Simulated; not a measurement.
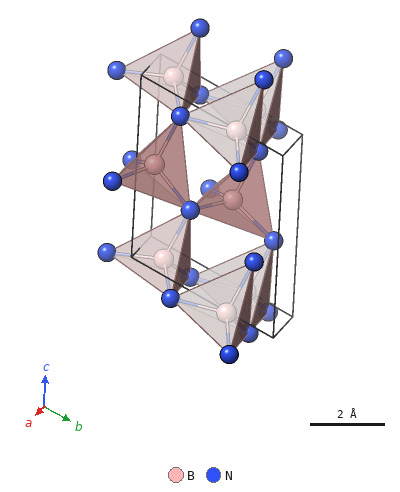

**Figure 1.** The structure (polyhedral view of the cell of the calculation, seen slightly off an axis; polyhedra are completed across the faces of the cell). An atom can appear more than once, as a periodic image.

## Single-point calculation, with input and output: BN

The run: single-point calculation of BN (8 atoms in the cell). Method and program: DFT PBE, scalar-relativistic, plane waves, PAW, PAW set soft_1, no spin polarisation.

The structure derives from a Materials Project entry. Figures and captions count atoms from 1; the log counts them from 0 in places.

The program's output
```
Engine: dft, aarch64-unknown-linux-gnu
Pseudopotentials: kind: paw
Pseudopotential: B, paw, valence charge 3, recommended cutoff 420 eV (normal), [file]
Pseudopotential: N, paw, valence charge 5, recommended cutoff 420 eV (normal), [file]
Functional definition: PBE
  parameter kappa = 0.804
  parameter beta = 0.06672455060314922
  exchange = pbe_x(kappa = kappa, mu = beta*pi^2/3)
  correlation = pbe_c(beta = beta)
Crystal: 8 atoms, lattice volume = 47.730 Å³
Basis set: ecut = 520 eV, 1295 PW (Γ), exchange–correlation on 40×72×80 points (8 copies of the dense FFT grid, shifted against one another)
Bands: 24, of which v1, the nominal top of the filled ones, is band 16 counted from 1 (15 counted from 0)
Symmetry: 1 space group operations
Space group: P1 (ITA 1), of the structure as read, at distance tolerance 3.6e-5 Å
k-points: 504 of 1000 (time reversal used)
Non-local potential: B, projectors of the file, l = 0: 2, l = 1: 2, l = 2: 1
Non-local potential: N, projectors of the file, l = 0: 2, l = 1: 2, l = 2: 1
PAW form: soft (Blöchl's): semilocal exchange-correlation on the pseudo side does not see the compensation charge
PAW one-centre angular grid: B, 110 points (default); XC on 64 Gauss nodes
PAW one-centre angular grid: N, 110 points (default); XC on 64 Gauss nodes
Initial density: superposition of atomic densities (chi_scale 0.1, normalization cell, long waves kept (reshape's long-wave potential 0.00 eV rms))
Initial wavefunctions: pseudopotential atomic-orbital guess
Functional: x = pbe(κ = 0.804, μ = 0.2195149727645171), c = pbe(β = 0.06672455060314922)
SCF iter   1: F=—  HF=-2171.198866 eV  |F-HF|=—  |Δ(HF+E_count)|=         —  Δρ=1.43e-1  dr2=8.02e0  ethr=3.10e-3  ⟨swp⟩=5.7  Hψ=55559  notcnv=0  defer=14
preconditioner: auto → none  [insulator: Δε(μ)=6.659 eV  Ē_g=17.896 eV  σ=0.050 eV  W_gap=1.00  n_scr=6 (ndim 8)  ℏωp=30.4 eV  f_vac=0.000  D(μ)=0.00/eV (n_scr^D=0)  ε∞_Penn≈3.9]
SCF iter   2: F=—  HF=-2168.858212 eV  |F-HF|=—  |Δ(HF+E_count)|=    2.34e0  Δρ=6.36e-2  dr2=1.05e0  ethr=3.10e-3  ⟨swp⟩=3.0  Hψ=29130  notcnv=0  defer=1486
SCF iter   3: F=—  HF=-2168.644822 eV  |F-HF|=—  |Δ(HF+E_count)|=   2.13e-1  Δρ=2.32e-2  dr2=1.51e-1  ethr=3.10e-3  ⟨swp⟩=2.0  Hψ=19182  notcnv=0  defer=1486
SCF iter   4: F=—  HF=-2168.633307 eV  |F-HF|=—  |Δ(HF+E_count)|=   1.15e-2  Δρ=2.82e-3  dr2=1.60e-3  ethr=4.73e-4  ⟨swp⟩=3.0  Hψ=21220  notcnv=0  defer=1486
SCF iter   5: F=—  HF=-2168.633852 eV  |F-HF|=—  |Δ(HF+E_count)|=   5.45e-4  Δρ=8.63e-4  dr2=3.22e-4  ethr=5.00e-6  ⟨swp⟩=2.0  Hψ=16927  notcnv=0  defer=1486
SCF iter   6: F=—  HF=-2168.633762 eV  |F-HF|=—  |Δ(HF+E_count)|=   8.97e-5  Δρ=2.48e-4  dr2=1.63e-5  ethr=1.01e-6  ⟨swp⟩=2.1  Hψ=16673  notcnv=0  defer=1486
SCF iter   7: F=—  HF=-2168.633767 eV  |F-HF|=—  |Δ(HF+E_count)|=   5.03e-6  Δρ=4.29e-5  dr2=3.37e-7  ethr=5.09e-8  ⟨swp⟩=2.0  Hψ=18701  notcnv=0  defer=1486
SCF iter   8: F=-2168.633768 eV  HF=-2168.633768 eV  |F-HF|=3.97e-8  |Δ(HF+E_count)|=   2.71e-7  Δρ=1.56e-5  dr2=8.96e-8  ethr=3.13e-10  ⟨swp⟩=15.0  Hψ=90554  notcnv=0
SCF 1 converged in 8 iterations: F = -2168.633768 eV  dr2 = 8.96e-8
  greatest PAW one-centre occupation: 0.791 electrons in one spin orbital (limit 2), on the N atom at site 5 (counted from 0), in its partial waves of l = 0
SCF converged after 8 iterations
Free energy (F): -2168.633768 eV
Harris-Foulkes:  -2168.633768 eV  (|F-HF|=3.97e-8)
Internal energy: -2168.633768 eV  (E = F + TS)
E sigma→0 (E₀):  -2168.633768 eV
Fermi energy:    13.841161 eV
--- Per-component energies (eV) ---
  E_band       = 102.654983
  E_kinetic    = 731.822873
  E_local      = -641.857395  (includes V_loc(G=0)·N_el)
  E_nonlocal   = 168.975965
  E_hartree    = 198.653156
  E_xc         = -372.264569
  E_vxc        = -460.320273  (∫ρ·V_xc dr)
  E_paw        = -826.448989  (= ΣΔE_a)
  E_vpaw       = -93.267982  (= ΣTr[D̂ρ^β])
  E_aug_tail   = -0.000093  (compensation charges beyond the density's cutoff)
  E_ewald      = -1427.514715
  E_smearing   = -0.000000  (= −TS)
  E_closure    = -0.000000  (closes the sum)
  Σ components = -2168.633768   (vs F -2168.633768, Δ=0.00e0)
--- Forces (eV/Å), atoms counted from 1 ---
  atom   1  B      0.32001063    -0.62575394    -0.29150228
  atom   2  B      0.33719403     0.60421564     0.42431461
  atom   3  B     -0.33873958     0.10854823     1.28857264
  atom   4  B     -0.31813229    -0.06429861    -1.25182601
  atom   5  N     -0.43923240    -0.77221601     0.11101909
  atom   6  N     -0.46758039     0.72163309    -0.28691623
  atom   7  N      0.45354806     0.06014531     1.58177035
  atom   8  N      0.45293700    -0.03227333    -1.57541278
  max |Σ_I F_I| component: 1.94e-5 eV/Å
--- Stress (GPa, compression-positive) ---
        0.090732       1.358047      -0.036688
        1.358051       0.087160       0.035993
       -0.036688       0.036000       0.161773
  P = ⅓ Tr σ = 0.1132 GPa (1.132 kbar)
--- Band table (eV; the first three rows and the last of 504) ---
  k-point 0: bands = ["-9.1297", "-5.0022", "-4.3544", "-4.3008", "0.3426", "1.2358", "1.2612", "7.3507", "7.3746", "7.7563", "7.7704", "9.0616", "9.1586", "10.8724", "11.1157", "11.2302", "17.6547", "17.7157", "19.3363", "19.5423", "19.6715", "20.4638", "21.0388", "21.3067"]
  k-point 1: bands = ["-9.0702", "-5.2314", "-4.5462", "-4.1154", "0.6570", "1.0670", "1.6261", "6.9819", "7.0257", "7.9205", "8.0290", "9.1038", "9.1980", "10.5453", "11.0580", "11.1628", "17.5175", "17.9183", "19.4262", "19.6282", "19.7924", "20.5019", "21.2392", "21.5114"]
  k-point 2: bands = ["-8.8923", "-5.7759", "-4.7489", "-3.9490", "1.0603", "1.5215", "2.1502", "6.1656", "6.7009", "7.9319", "8.3394", "9.2272", "9.3143", "9.6679", "10.8945", "10.9736", "17.6769", "17.9947", "19.6665", "19.8331", "20.0662", "20.5527", "21.7352", "21.9585"]
  k-point 503: bands = ["-5.1678", "-4.3285", "-4.3107", "-3.6179", "1.1554", "1.1892", "1.6411", "3.5444", "4.1636", "6.2400", "6.8484", "7.4501", "7.5833", "7.7796", "7.8041", "9.1057", "17.4716", "17.7585", "18.0178", "18.6474", "20.7592", "20.9513", "21.7345", "22.4252"]
```

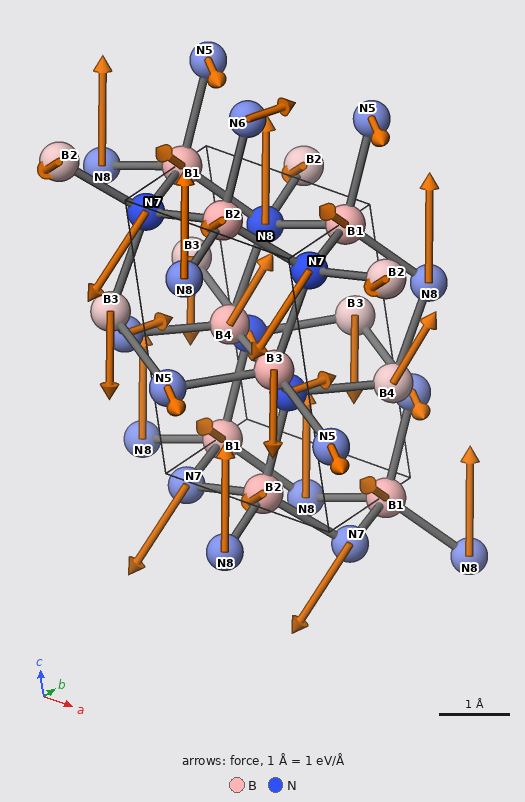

**Figure 2.** Forces on the atoms as orange arrows (ball-and-stick view of the cell of the calculation, seen slightly off an axis; neighbours outside the cell are drawn fainter; atoms are numbered from 1 in the order of the input). The largest act on N7 (1.65 eV/Å); N8 (1.64 eV/Å); B3 (1.34 eV/Å); B4 (1.29 eV/Å), among others. The geometry is not a stationary point of this energy.

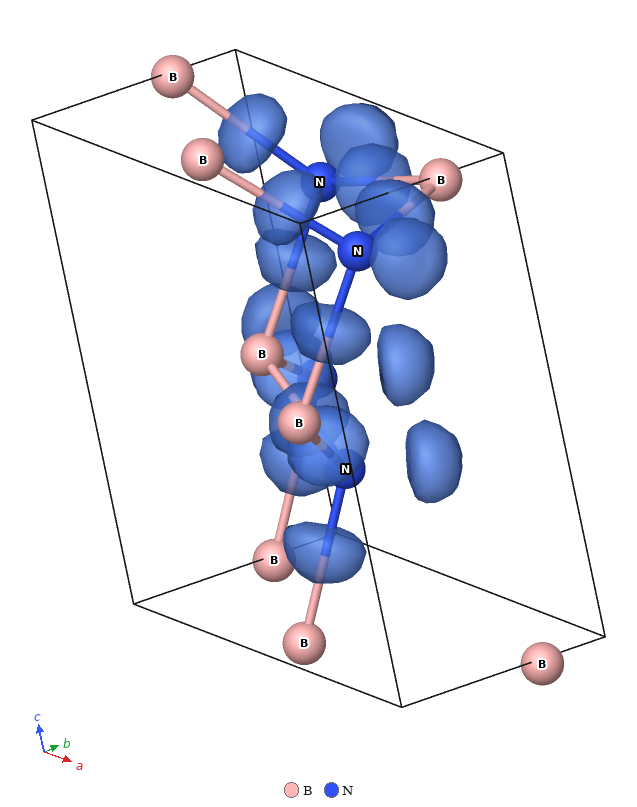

**Figure 3.** Isosurface of the electron localisation function at 0.85 (blue), seen slightly off an axis. Core shells and regions of very low density are left out. Sticks mark near contacts. The outline is the cell set on symmetry axes. Along the contacts the grid gives the following. B–N (1.55 Å): the ELF peaks at about 0.95 between the atoms, which marks a shared but strongly polarised pair. B–N (1.62 Å): the ELF peaks at about 0.90 between the atoms (a polar covalent bond). Core electrons are frozen (PAW), so the fields are smoothed inside the atomic spheres.

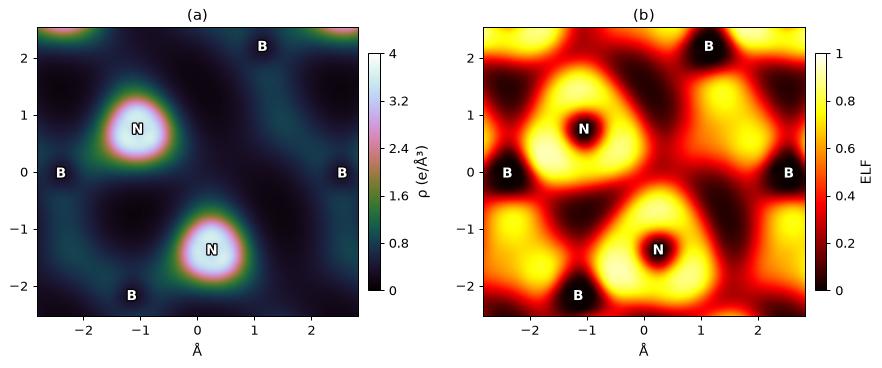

**Figure 4.** (a) valence charge density (pseudo); (b) ELF on the (11̄0) plane of the conventional cell. Away from the nuclei the density in this plane falls to 0.13 e/Å³ at its lowest.

This output came from the following input.

The input
```yaml
crystal:
  lattice:
    - [-2.554154712, 0.0, 0.0]
    - [0.0, 4.4239257316, 0.0]
    - [1.277077356, -2.2119628658, -4.2241068489]
  atoms:
    - { symbol: B, position: [0.0118497036, 0.6732667571, -0.0055512347] }
    - { symbol: B, position: [0.5175738847, 0.1602395225, 0.0058971273] }
    - { symbol: B, position: [0.7455016113, 0.0922242729, 0.5202538647] }
    - { symbol: B, position: [0.225420693, 0.5746153401, 0.4800920279] }
    - { symbol: "N", position: [0.1729572065, 0.8639521912, 0.3772359298] }
    - { symbol: "N", position: [0.6705483303, 0.3442081958, 0.3724181776] }
    - { symbol: "N", position: [0.9626455264, 0.2797658434, 0.8939695359] }
    - { symbol: "N", position: [0.4435030442, 0.761727877, 0.8556845715] }
basis:
  ecutwfc: 520.0
kpoints:
  mp_grid: { grid: [10, 10, 10] }
hamiltonian:
  xc: pbe
  pseudopotentials: { kind: paw, paw: { folder: soft_1 } }
scf:
  occupations: { method: gaussian, width: 0.05 }
output:
  forces: true
  stress: true
  eigenvalues: true
  write_density: true
  write_potential: true
  elf: true
  volumetric_format: npy
```

Command:
```bash
dft run input.yaml --threads 2 --pin off --max-ram 4096MiB --backend cpu --events-out ev --progress --plain --runs-dir out
```

Summary

```tsv
quantity	value
outcome	converged
space group (tolerance 0.01 Å)	P1 (1)
electrons treated	32
free energy	−2168.6338 eV
Fermi energy	13.841 eV
gap on the k-point mesh	5.22 eV
pressure	0.11 GPa
largest force (length of the vector)	1.647 eV/Å
hardware	2 threads of Arm Neoverse N1, 98 GiB of memory available, shared host
wall time	89 s (CPU time 2.9 min)
peak memory	0.82 GiB
```
